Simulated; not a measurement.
# Magnetic state of BaFeO3 from several starts

Aim: find out whether BaFeO3 carries moments, and which collinear order costs least.

Main program and level: unnamed code; PBE with U = 4.5 eV on Fe d; plane-wave spin-polarised DFT, collinear, default PAW files, self-consistent single point.

The database entry behind the starting cell differs from later determinations by our own check (an axis about 1.3 % long against later determinations), so it need not match the best structure at ambient conditions.

## (1) Set-up

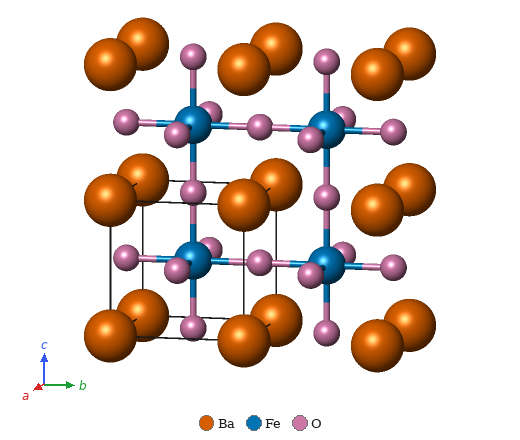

Start, viewed slightly off an axis; barium orange, iron blue, oxygen pink. 1×2×2 cells are drawn. Some periodic images of atoms are drawn too.

## (2) Start 1: ferro +

The first start has every moment pointing the same way.

input.yaml reads:

```yaml
crystal:
  lattice:
    - [4.02, 0.0, 0.0]
    - [0.0, 4.02, 0.0]
    - [0.0, 0.0, 4.02]
  atoms:
    - { symbol: Ba, position: [0.0, 0.0, 0.0] }
    - { symbol: Fe, position: [0.5, 0.5, 0.5], spin: 4.0 }
    - { symbol: O, position: [0.5, 0.5, 0.0] }
    - { symbol: O, position: [0.0, 0.5, 0.5] }
    - { symbol: O, position: [0.5, 0.0, 0.5] }
magnetization:
  spin_polarized: true
kpoints:
  mp_grid: { grid: [8, 8, 8] }
hamiltonian:
  xc: pbe
  hubbard: { sites: [{ species: Fe, l: d, u_eff: 4.5 }] }
scf:
  occupations: { method: fermi_dirac, width: 0.1 }
checkpoint:
  write: ground.run
  compress: false
  write_wavefunctions: false
  write_every: 100000
```

Command:

```console
> dft run input.yaml --threads 4 --pin off --max-ram 8192MiB --backend cpu --events-out ev --progress --plain --runs-dir out
```

Numbers of over 12 decimals in the logs are rounded to 6 here.

Output:

```text
Ba: projections on atomic orbitals take those of the free atom [Kr 4d10] 5s2 5p6 6s2, of charge +0.00 (hamiltonian.pseudopotentials.projection_atoms); the dataset's partial waves leave at most 9.7e-6 of an orbital's norm unspanned inside its sphere
Fe: projections on atomic orbitals take those of the free atom [Ne] 3s2 3p6 3d6 4s2, of charge +0.00 (hamiltonian.pseudopotentials.projection_atoms); the dataset's partial waves leave at most 1.1e-6 of an orbital's norm unspanned inside its sphere
O: projections on atomic orbitals take those of the free atom [He] 2s2 2p4, of charge +0.00 (hamiltonian.pseudopotentials.projection_atoms); the dataset's partial waves leave at most 1.9e-8 of an orbital's norm unspanned inside its sphere
Engine: dft, aarch64-unknown-linux-gnu
Pseudopotentials: kind: paw
Pseudopotential: Ba, paw, valence charge 10, recommended cutoff 420 eV (normal), Ba.paw
Pseudopotential: Fe, paw, valence charge 16, recommended cutoff 420 eV (normal), Fe.paw
Pseudopotential: O, paw, valence charge 6, recommended cutoff 420 eV (normal), O.paw
Functional definition: PBE
  parameter kappa = 0.804
  parameter beta = 0.066725
  exchange = pbe_x(kappa = kappa, mu = beta*pi^2/3)
  correlation = pbe_c(beta = beta)
Crystal: 5 atoms, lattice volume = 64.965 Å³
Basis set: ecut = 420 eV, 1309 PW (Γ)
Bands: 29, of which v1, the nominal top of the filled ones, is band 22 counted from 1 (21 counted from 0)
Symmetry: 48 space group operations
Space group: Pm-3m (ITA 221), of the structure as read, at distance tolerance 4.0e-5 Å
Magnetic group: BNS 221.92 (UNI 1594), of the structure as read, at distance tolerance 4.0e-5 Å
k-points: 35 of 512
Non-local potential: Ba, projectors of the file, l = 0: 3, l = 1: 2, l = 2: 2, l = 3: 2
Non-local potential: Fe, projectors of the file, l = 0: 3, l = 1: 2, l = 2: 3, l = 3: 1
Non-local potential: O, projectors of the file, l = 0: 2, l = 1: 2, l = 2: 1
PAW form: soft (Blöchl's): semilocal exchange-correlation on the pseudo side does not see the compensation charge
PAW one-centre angular grid: Ba, 194 points (default); XC on 64 Gauss nodes
PAW one-centre angular grid: Fe, 590 points (default); XC on 64 Gauss nodes
PAW one-centre angular grid: O, 110 points (default); XC on 64 Gauss nodes
Initial density: superposition of atomic densities (chi_scale 0.1, normalization cell, long waves kept (reshape's long-wave potential 0.00 eV rms))
Starting moments: Σ|m| = 4 μB on 1 of 5 sites
Initial wavefunctions: pseudopotential atomic-orbital guess
Functional: x = pbe(κ = 0.804, μ = 0.219515), c = pbe(β = 0.066725)
SCF iter   1: F=—  HF=-12132.271007 eV  |F-HF|=—  |Δ(HF+E_count)|=         —  Δρ=3.99e-2 (↑3.85e-2 ↓3.99e-2)  dr2=3.15e0  dr2_m=2.99e-1  M=4.023 μB ∫|m|=4.349 μB  β_m=1.00  ethr=3.10e-3  ⟨swp⟩=9.6  Hψ=10783  notcnv=0
preconditioner: auto → Kerker (q_TF=auto, 2.557 Å⁻¹)  [metal: Δε(μ)=0.010 eV  Ē_g=12.787 eV  σ=0.100 eV  W_gap=0.02  n_scr=18 (ndim 8)  ℏωp=27.6 eV  f_vac=0.000  D(μ)=1.01/eV (n_scr^D=6)]
spin=Collinear: Kerker preconditioning applied to the charge; magnetization (m = ρ↑ − ρ↓) channel mixes plain (no charge-response kernel on spin).
SCF iter   2: F=—  HF=-12132.086961 eV  |F-HF|=—  |Δ(HF+E_count)|=   1.84e-1  Δρ=2.33e-2 (↑2.21e-2 ↓2.33e-2)  dr2=2.09e0  dr2_m=8.25e-3  M=4.016 μB ∫|m|=4.448 μB  β_m=1.00  ethr=3.10e-3  ⟨swp⟩=3.2  Hψ=3570  notcnv=0  defer=36
SCF iter   3: F=—  HF=-12131.857935 eV  |F-HF|=—  |Δ(HF+E_count)|=   2.29e-1  Δρ=1.07e-2 (↑1.07e-2 ↓9.87e-3)  dr2=4.82e-1  dr2_m=3.89e-3  M=4.063 μB ∫|m|=4.417 μB  β_m=0.30  ethr=3.10e-3  ⟨swp⟩=4.6  Hψ=3915  notcnv=0  defer=36
SCF iter   4: F=—  HF=-12131.798504 eV  |F-HF|=—  |Δ(HF+E_count)|=   5.94e-2  Δρ=8.90e-3 (↑8.90e-3 ↓6.72e-3)  dr2=1.65e-1  dr2_m=4.84e-3  M=4.094 μB ∫|m|=4.408 μB  β_m=0.30  ethr=1.10e-3  ⟨swp⟩=4.3  Hψ=4392  notcnv=0  defer=30
SCF iter   5: F=—  HF=-12131.781588 eV  |F-HF|=—  |Δ(HF+E_count)|=   1.69e-2  Δρ=5.67e-3 (↑5.19e-3 ↓5.67e-3)  dr2=1.79e-2  dr2_m=9.87e-3  M=4.126 μB ∫|m|=4.393 μB  β_m=0.30  ethr=3.76e-4  ⟨swp⟩=3.4  Hψ=4313  notcnv=0  defer=29
SCF iter   6: F=—  HF=-12131.813054 eV  |F-HF|=—  |Δ(HF+E_count)|=   3.15e-2  Δρ=6.53e-3 (↑3.12e-3 ↓6.53e-3)  dr2=2.34e-2  dr2_m=1.01e-2  M=4.145 μB ∫|m|=4.383 μB  β_m=0.30  ethr=4.07e-5  ⟨swp⟩=2.2  Hψ=3544  notcnv=0  defer=29
SCF iter   7: F=—  HF=-12131.822183 eV  |F-HF|=—  |Δ(HF+E_count)|=   9.13e-3  Δρ=2.99e-3 (↑2.99e-3 ↓2.48e-3)  dr2=5.75e-4  dr2_m=3.95e-3  M=4.142 μB ∫|m|=4.390 μB  β_m=1.00  ethr=4.07e-5  ⟨swp⟩=2.3  Hψ=2926  notcnv=0  defer=29
SCF iter   8: F=—  HF=-12131.831628 eV  |F-HF|=—  |Δ(HF+E_count)|=   9.45e-3  Δρ=1.16e-3 (↑1.16e-3 ↓1.03e-3)  dr2=3.08e-4  dr2_m=5.03e-4  M=4.165 μB ∫|m|=4.392 μB  β_m=0.30  ethr=1.31e-6  ⟨swp⟩=2.8  Hψ=3887  notcnv=0  defer=29
SCF iter   9: F=—  HF=-12131.835222 eV  |F-HF|=—  |Δ(HF+E_count)|=   3.59e-3  Δρ=1.12e-3 (↑1.12e-3 ↓9.10e-4)  dr2=1.66e-3  dr2_m=2.04e-4  M=4.165 μB ∫|m|=4.395 μB  β_m=1.00  ethr=6.99e-7  ⟨swp⟩=2.1  Hψ=3689  notcnv=0  defer=29
SCF iter  10: F=—  HF=-12131.836233 eV  |F-HF|=—  |Δ(HF+E_count)|=   1.01e-3  Δρ=5.93e-4 (↑5.93e-4 ↓3.78e-4)  dr2=1.46e-4  dr2_m=1.14e-4  M=4.175 μB ∫|m|=4.397 μB  β_m=0.30  ethr=6.99e-7  ⟨swp⟩=2.1  Hψ=3158  notcnv=0  defer=29
SCF iter  11: F=—  HF=-12131.836908 eV  |F-HF|=—  |Δ(HF+E_count)|=   6.75e-4  Δρ=5.19e-4 (↑5.19e-4 ↓4.56e-4)  dr2=1.83e-5  dr2_m=1.37e-4  M=4.179 μB ∫|m|=4.397 μB  β_m=0.30  ethr=3.32e-7  ⟨swp⟩=1.5  Hψ=2280  notcnv=0  defer=29
SCF iter  12: F=—  HF=-12131.837290 eV  |F-HF|=—  |Δ(HF+E_count)|=   3.82e-4  Δρ=4.78e-4 (↑4.70e-4 ↓4.78e-4)  dr2=1.11e-6  dr2_m=1.33e-4  M=4.181 μB ∫|m|=4.397 μB  β_m=0.30  ethr=4.16e-8  ⟨swp⟩=2.5  Hψ=3614  notcnv=0  defer=29
Mixer restart at iter 12: flushing history
spin-set hold released at iteration 12 (settled: charge residual and site-moment steps within their bounds): the magnetisation degrees of freedom join the quasi-Newton model from the next iteration; the mixer history was flushed
SCF iter  13: F=—  HF=-12131.837503 eV  |F-HF|=—  |Δ(HF+E_count)|=   2.13e-4  Δρ=5.32e-4 (↑4.10e-4 ↓5.32e-4)  dr2=2.57e-5  dr2_m=1.27e-4  M=4.184 μB ∫|m|=4.398 μB  β_m=0.65  ethr=2.53e-9  ⟨swp⟩=2.9  Hψ=3989  notcnv=0  defer=29
SCF iter  14: F=—  HF=-12131.837807 eV  |F-HF|=—  |Δ(HF+E_count)|=   3.04e-4  Δρ=4.02e-4 (↑4.02e-4 ↓1.82e-4)  dr2=1.07e-4  dr2_m=2.36e-5  M=4.190 μB ∫|m|=4.399 μB  β_m=0.63  ethr=2.53e-9  ⟨swp⟩=3.2  Hψ=4646  notcnv=0  defer=28
SCF iter  15: F=—  HF=-12131.837816 eV  |F-HF|=—  |Δ(HF+E_count)|=   9.48e-6  Δρ=2.13e-4 (↑1.25e-4 ↓2.13e-4)  dr2=1.50e-5  dr2_m=1.55e-5  M=4.195 μB ∫|m|=4.400 μB  β_m=0.82  ethr=2.53e-9  ⟨swp⟩=3.0  Hψ=4228  notcnv=0  defer=28
SCF iter  16: F=—  HF=-12131.837822 eV  |F-HF|=—  |Δ(HF+E_count)|=   5.91e-6  Δρ=4.73e-5 (↑4.73e-5 ↓1.75e-5)  dr2=7.40e-7  dr2_m=5.76e-7  M=4.196 μB ∫|m|=4.400 μB  β_m=0.85  ethr=2.53e-9  ⟨swp⟩=2.5  Hψ=3820  notcnv=0  defer=28
SCF iter  17: F=—  HF=-12131.837822 eV  |F-HF|=—  |Δ(HF+E_count)|=   1.55e-7  Δρ=1.35e-5 (↑8.78e-6 ↓1.35e-5)  dr2=1.36e-7  dr2_m=2.23e-8  M=4.197 μB ∫|m|=4.401 μB  β_m=0.82  ethr=1.68e-9  ⟨swp⟩=2.2  Hψ=3465  notcnv=0  defer=28
SCF iter  18: F=-12131.837822 eV  HF=-12131.837822 eV  |F-HF|=3.30e-8  |Δ(HF+E_count)|=   2.91e-8  Δρ=4.09e-6 (↑3.92e-6 ↓4.09e-6)  dr2=4.50e-8  dr2_m=3.21e-9  M=4.197 μB ∫|m|=4.401 μB  ethr=2.27e-10  ⟨swp⟩=3.3  Hψ=4854  notcnv=0
SCF 1 converged in 18 iterations: F = -12131.837822 eV  dr2 = 4.50e-8
  greatest PAW one-centre occupation: 1.001 electrons in one spin orbital (limit 2), on the Fe atom at site 1 (counted from 0), in its partial waves of l = 1
SCF converged after 18 iterations
Magnetization: 4.1969 μB (24.0985 up, 19.9015 down)
Absolute magnetization: 4.4140 μB (∫|ρ↑−ρ↓|, with the PAW one-centre terms)
Spin contamination: 0.2615 ħ² per cell (⟨S²⟩ above its minimum at these occupations)
Per-site moments (μB) at R_I (Å): [(0.00695681, 1.172560), (3.651528, 0.829125), (0.061548, 0.829125), (0.061548, 0.829125), (0.061548, 0.829125)]
Free energy (F): -12131.837822 eV
Harris-Foulkes:  -12131.837822 eV  (|F-HF|=3.30e-8)
Internal energy: -12131.776736 eV  (E = F + TS)
E sigma→0 (E₀):  -12131.807279 eV
Entropy (-TS):   -0.061087 eV (-12.217 meV/atom)
Fermi energy:    9.919417 eV
--- Per-component energies (eV) ---
  E_band       = -346.472716
  E_kinetic    = 1028.277801
  E_local      = -4210.535725  (includes V_loc(G=0)·N_el)
  E_nonlocal   = 421.681991
  E_hartree    = 1712.449823
  E_xc         = -506.006234
  E_vxc        = -568.069590  (∫ρ·V_xc dr)
  E_hubbard    = 2.123106  (on-site DFT+U / exact-exchange correction)
  E_vhub       = -8.907291  (the Hubbard potential's part of the band-sum identity)
  E_paw        = -7062.402197  (= ΣΔE_a)
  E_vpaw       = -433.814219  (= ΣTr[D̂ρ^β])
  E_aug_tail   = 0.007716  (compensation charges beyond the density's cutoff)
  E_ewald      = -3517.373015
  E_smearing   = -0.061087  (= −TS)
  E_closure    = -0.000000  (closes the sum)
  Σ components = -12131.837822   (vs F -12131.837822, Δ=0.00e0)
Occupation matrices written to <dir>
```

Run time: 7.9 s. Hardware: 4 threads of Arm Neoverse N1, shared host; peak memory 0.46 GiB; 28 s of CPU time.

Reading the cycles: dr2 is the Hartree energy of the density residual (eV), the measure of convergence; HF is the Harris–Foulkes estimate of the energy, which meets the free energy F at convergence.

Site moment by atom:

| atom | site moment (μB) |
| --- | --- |
| Ba1 | 0.01 |
| Fe2 | 3.65 |
| O3 | 0.06 |
| O4 | 0.06 |
| O5 | 0.06 |

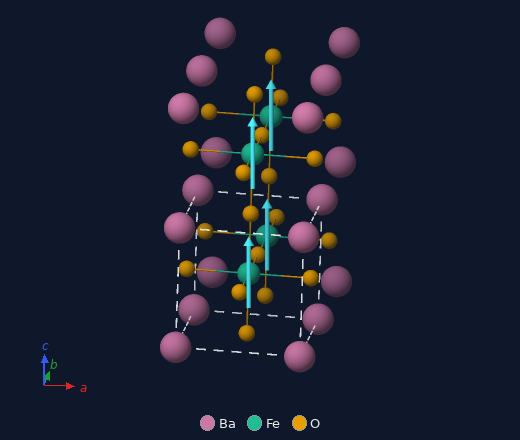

Site moment as arrows, the longest 3.65 μB. Up and down stand for the sign. Arrows give size and sign along the axis of quantisation, drawn up and down the page. 1×2×2 cells are drawn. Some periodic images of atoms are drawn too.

The run ends ferromagnetic, with moments up to 3.65 μB.

## (3) Order 2, typed as antiferro q=(0,1/2,1/2) +−

Wavevectors q are in fractions of the reciprocal vectors of the first cell as typed.

Now an order with opposed moments, at the same cutoff and smearing.

The shells start from the occupation matrices of the lowest run so far, in the hope that the orders share one orbital state.

The cell is doubled to 10 atoms to hold this order.

input.yaml reads:

```yaml
crystal:
  lattice:
    - [4.02, 0.0, 0.0]
    - [0.0, 8.04, 0.0]
    - [0.0, 4.02, 4.02]
  atoms:
    - { symbol: Ba, position: [0.0, 0.0, 0.0] }
    - { symbol: Ba, position: [0.0, 0.5, 0.0] }
    - { symbol: Fe, position: [0.5, 0.0, 0.5], spin: 4.0 }
    - { symbol: Fe, position: [0.5, 0.5, 0.5], spin: -4.0 }
    - { symbol: O, position: [0.5, 0.25, 0.0] }
    - { symbol: O, position: [0.5, 0.75, 0.0] }
    - { symbol: O, position: [0.0, 0.0, 0.5] }
    - { symbol: O, position: [0.0, 0.5, 0.5] }
    - { symbol: O, position: [0.5, 0.75, 0.5] }
    - { symbol: O, position: [0.5, 0.25, 0.5] }
magnetization:
  spin_polarized: true
kpoints:
  mp_grid: { grid: [8, 4, 8] }
hamiltonian:
  xc: pbe
  hubbard:
    occupation_matrices:
      a1_more:
        matrix:
          - [0.9215, 0.0, 0.0, 0.0, 0.0]
          - [0.0, 0.9974, 0.0, 0.0, 0.0]
          - [0.0, 0.0, 0.9974, 0.0, 0.0]
          - [0.0, 0.0, 0.0, 0.9215, 0.0]
          - [0.0, 0.0, 0.0, 0.0, 0.9974]
      a1_less:
        matrix:
          - [0.2697, 0.0, 0.0, 0.0, 0.0]
          - [0.0, 0.1571, 0.0, 0.0, 0.0]
          - [0.0, 0.0, 0.1571, 0.0, 0.0]
          - [0.0, 0.0, 0.0, 0.2697, 0.0]
          - [0.0, 0.0, 0.0, 0.0, 0.1571]
    sites:
      - { site: 2, l: d, u_eff: 4.5, starting_ns: [{ spin: up, occupation_matrix: a1_more }, { spin: down, occupation_matrix: a1_less }] }
      - { site: 3, l: d, u_eff: 4.5, starting_ns: [{ spin: up, occupation_matrix: a1_less }, { spin: down, occupation_matrix: a1_more }] }
scf:
  occupations: { method: fermi_dirac, width: 0.1 }
  lower_state_search: "off"
checkpoint:
  write: ground.run
  compress: false
  write_wavefunctions: false
  write_every: 100000
```

Output:

```text
[...]
Crystal: 10 atoms, lattice volume = 129.930 Å³
Basis set: ecut = 420 eV, 2569 PW (Γ)
Bands: 58, of which v1, the nominal top of the filled ones, is band 44 counted from 1 (43 counted from 0)
Symmetry: 16 space group operations
[...]
k-points: 45 of 256
[...]
Starting moments: Σ|m| = 8 μB on 2 of 10 sites
Starting magnetic order: antiferromagnet; a translation exchanges its spin sublattices: spin-degenerate at every k-point
[...]
SCF iter   1: F=—  HF=-24264.365464 eV  |F-HF|=—  |Δ(HF+E_count)|=         —  Δρ=3.77e-2 (↑3.77e-2 ↓3.77e-2)  dr2=6.14e0  dr2_m=4.20e-1  M=0.000 μB ∫|m|=8.156 μB  β_m=1.00  ethr=3.10e-3  ⟨swp⟩=7.7  Hψ=11403  notcnv=0  defer=90
[...]
SCF iter   9: F=—  HF=-24263.475880 eV  |F-HF|=—  |Δ(HF+E_count)|=   7.36e-3  Δρ=9.24e-4 (↑9.24e-4 ↓9.24e-4)  dr2=3.25e-4  dr2_m=9.29e-4  M=0.000 μB ∫|m|=8.370 μB  β_m=0.30  ethr=8.30e-7  ⟨swp⟩=2.6  Hψ=4706  notcnv=0  defer=181
[...]
spin-set hold released at iteration 9 (site moments contracting): the magnetisation degrees of freedom join the quasi-Newton model from the next iteration; the mixer history was flushed
SCF iter  10: F=—  HF=-24263.478681 eV  |F-HF|=—  |Δ(HF+E_count)|=   2.80e-3  Δρ=7.44e-4 (↑7.44e-4 ↓7.44e-4)  dr2=9.03e-5  dr2_m=6.32e-4  M=0.000 μB ∫|m|=8.371 μB  β_m=0.65  ethr=3.69e-7  ⟨swp⟩=2.0  Hψ=2622  notcnv=0  defer=181
[...]
SCF iter  16: F=-24263.481899 eV  HF=-24263.481899 eV  |F-HF|=2.74e-8  |Δ(HF+E_count)|=   1.53e-8  Δρ=3.97e-6 (↑3.97e-6 ↓3.97e-6)  dr2=6.13e-8  dr2_m=6.72e-9  M=0.000 μB ∫|m|=8.375 μB  ethr=1.14e-10  ⟨swp⟩=3.9  Hψ=6227  notcnv=0
SCF 1 converged in 16 iterations: F = -24263.481899 eV  dr2 = 6.13e-8
[...]
SCF converged after 16 iterations
Magnetization: 0.0000 μB (44.0000 up, 44.0000 down)
Absolute magnetization: 8.3902 μB (∫|ρ↑−ρ↓|, with the PAW one-centre terms)
[...]
Per-site moments (μB) at R_I (Å): [(-2.6945607672438433e-16, 1.172560), (2.3822165407632075e-16, 1.172560), (3.627629, 0.829125), (-3.627629, 0.829125), (-4.139849527743626e-17, 0.829125), (1.2113182686695228e-17, 0.829125), (0.076012, 0.829125), (-0.076012, 0.829125), (1.0594127701296265e-15, 0.829125), (-6.777514312405423e-16, 0.829125)]
Free energy (F): -24263.481899 eV
[...]
Internal energy: -24263.301649 eV  (E = F + TS)
E sigma→0 (E₀):  -24263.391774 eV
Entropy (-TS):   -0.180249 eV (-18.025 meV/atom)
Fermi energy:    9.812387 eV
[...]
--- Specified on-site occupations, and those of the state reported ---
  electrons in the specified blocks: 11.6918 specified, 11.7479 found
  site 2 (l=d) ↓: largest change of an orbital's occupation 0.0671; electrons 1.0107 specified, 1.0278 found; spectral distance 0.0775
  site 3 (l=d) ↑: largest change of an orbital's occupation 0.0671; electrons 1.0107 specified, 1.0278 found; spectral distance 0.0775
[...]
Occupation matrices written to <dir>
```

It took 19 s on 4 threads; peak memory 0.88 GiB.

Site moment by atom:

| atom | site moment (μB) |
| --- | --- |
| Ba1 | 0.00 |
| Ba2 | 0.00 |
| Fe3 | 3.63 |
| Fe4 | -3.63 |
| O5 | 0.00 |
| O6 | 0.00 |
| O7 | 0.08 |
| O8 | -0.08 |
| O9 | 0.00 |
| O10 | 0.00 |

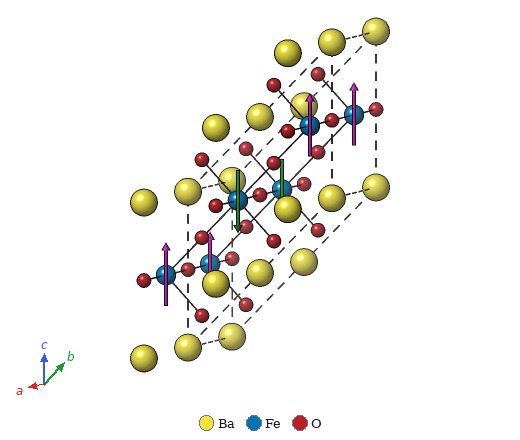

Site moment as arrows, the longest 3.63 μB. Up and down stand for the sign. Arrows give size and sign along the axis of quantisation, drawn up and down the page. The two directions have two colours. 2×1×1 cells are drawn. Some periodic images of atoms are drawn too.

The run ends antiferromagnetic, with moments up to 3.63 μB, 19.4 meV an atom above the first run in free energy.

## (4) Order 3, typed as antiferro q=(1/2,1/2,1/2) +−

The density is converged from the given moments; the state reached depends on that start.

To compare like with like, the orbital state of the lowest run so far is carried over.

The cell is doubled to 10 atoms to hold this order.

This run holds the same structure in another cell (a 4.020 → 8.040 Å, b 8.040 → 5.685 Å, α 45.0 → 60.0°, β 90.0 → 45.0°, γ 90.0 → 45.0°).

input.yaml, the sections that differ from step 3:

```yaml
crystal:
  lattice:
    - [8.04, 0.0, 0.0]
    - [4.02, 4.02, 0.0]
    - [4.02, 0.0, 4.02]
  atoms:
    - { symbol: Ba, position: [0.0, 0.0, 0.0] }
    - { symbol: Ba, position: [0.5, 0.0, 0.0] }
    - { symbol: Fe, position: [0.75, 0.5, 0.5], spin: 4.0 }
    - { symbol: Fe, position: [0.25, 0.5, 0.5], spin: -4.0 }
    - { symbol: O, position: [0.0, 0.5, 0.0] }
    - { symbol: O, position: [0.5, 0.5, 0.0] }
    - { symbol: O, position: [0.5, 0.5, 0.5] }
    - { symbol: O, position: [0.0, 0.5, 0.5] }
    - { symbol: O, position: [0.0, 0.0, 0.5] }
    - { symbol: O, position: [0.5, 0.0, 0.5] }
kpoints:
  mp_grid: { grid: [4, 8, 8] }
# magnetization, hamiltonian, scf, checkpoint: as in step 3
```

Output:

```text
[...]
Crystal: 10 atoms, lattice volume = 129.930 Å³
Basis set: ecut = 420 eV, 2637 PW (Γ)
Bands: 58, of which v1, the nominal top of the filled ones, is band 44 counted from 1 (43 counted from 0)
Symmetry: 48 space group operations
[...]
k-points: 19 of 256
[...]
Starting moments: Σ|m| = 8 μB on 2 of 10 sites
[...]
Free energy (F): -24263.348871 eV
[...]
Internal energy: -24263.125594 eV  (E = F + TS)
E sigma→0 (E₀):  -24263.237232 eV
Entropy (-TS):   -0.223277 eV (-22.328 meV/atom)
Fermi energy:    9.739458 eV
[...]
--- Specified on-site occupations, and those of the state reported ---
  electrons in the specified blocks: 11.6918 specified, 11.7622 found
[...]
Occupation matrices written to <dir>
[key lines of the parts left out:]
SCF converged after 16 iterations
Magnetization: 0.0000 μB (44.0000 up, 44.0000 down)
```

Elapsed: 7.4 s, on 4 threads; peak memory 0.69 GiB.

(Continued in part 2 of 2.)

[Logs and program files are shortened in this print: banners, set-up blocks, solver, clock and traceback lines can be left out without a mark of their own.]

[Logs are printed without paths, hosts, clocks, repeated set-up lines and the standing remarks that a program may print on its own settings, such as how far it seeks lower states.]

[Hosts, paths, dates, database ids (printed as entryN), source tags and the programs' standing remarks are cut or masked in the printed files.]

[Where a cell is said to come from a database of computed structures, the database is the Materials Project.]
